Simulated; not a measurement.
# Atoms in Ca₃WO₆

Ca₃WO₆, trigonal, space group R3̄ (No. 148), a = 9.425 Å and c = 11.068 Å. This is the relaxed structure, by PBE.

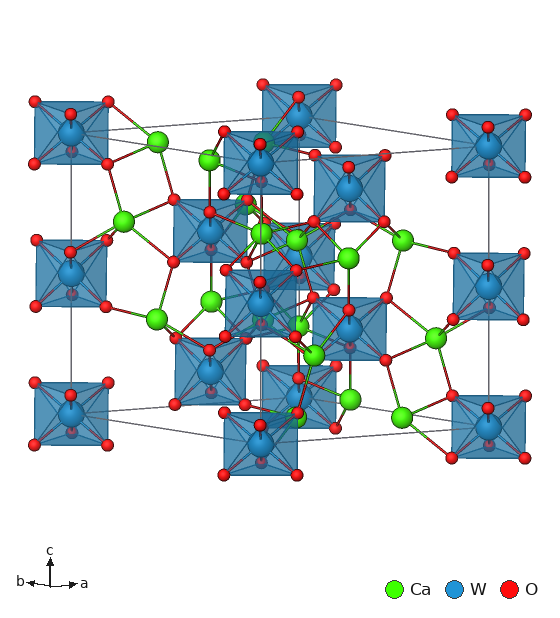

The W atoms sit inside the shaded polyhedra. Thin lines mark the conventional cell. Atoms beyond the cell are drawn where they complete the neighbours of those inside.

Around each Ca lie six O, five at 2.31–2.38 Å and one at 2.47 Å. Each W has six O neighbours, 1.94–1.95 Å away, at the corners of an octahedron. No two WO₆ octahedra have an atom in common. Each O is bound to three Ca and one W. The bonds link all atoms into one three-dimensional net.

With 6 formula units in a cell of 851.5 Å³ the density is 4.68 g/cm³. Whether Ca₃WO₆ takes this structure at room conditions isn't tested here.

Cost of the run (cell relaxation, PBE, Ca3WO6, 20 atoms, k-mesh 4×4×4, cutoff 420 eV): 22 s of wall time on 4 threads of Intel Xeon 6975P-C (Granite Rapids), shared host.
